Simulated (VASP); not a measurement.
# YSb: density of states

YSb, cubic, space group Fm3̄m (No. 225), a = 6.118 Å. Calculated in VASP with the PBEsol functional (9 × 9 × 9 k-points). The cell was relaxed with PBEsol. Zero is the Fermi level.

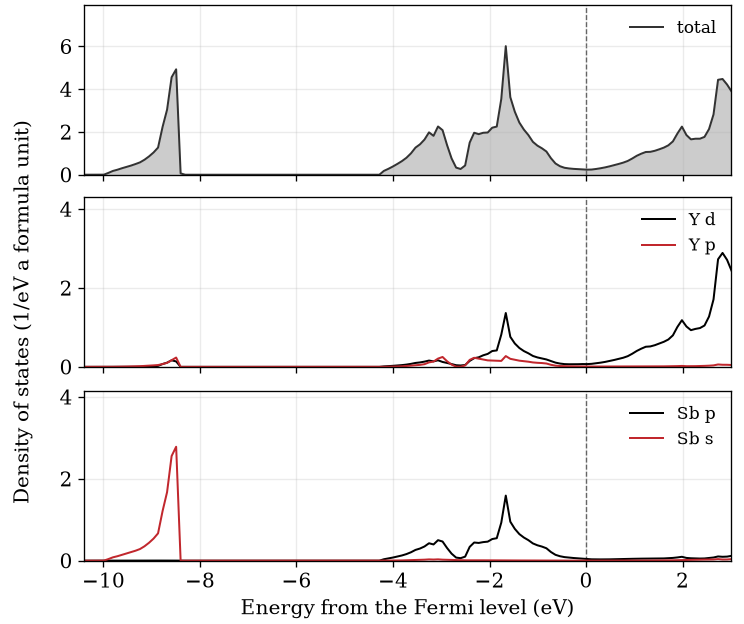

The density of states at the Fermi level is 0.24 per eV and formula unit. The Fermi level lies in a dip, since the 2 eV below it average 1.7. From about −4.2 eV up to zero the filled states follow one another without a break and hold 6 electrons a formula unit. Below them, between −9.9 and −8.4 eV, lie states for 2 electrons: mostly Sb s (about 55 %). The run's other 8 electrons a formula unit lie deeper. The curves by orbital and the shares of the total count only what lies inside spheres round the atoms; the rest lies between them. The run leaves out spin–orbit coupling, which for Sb splits and shifts bands noticeably.

Measured cost: 33 s on 2 MPI ranks of AMD EPYC 7R43 (Zen 3), shared host (VASP, SCF and DOS, PBEsol, YSb, 2 atoms, k-mesh 9×9×9, cutoff 400 eV).
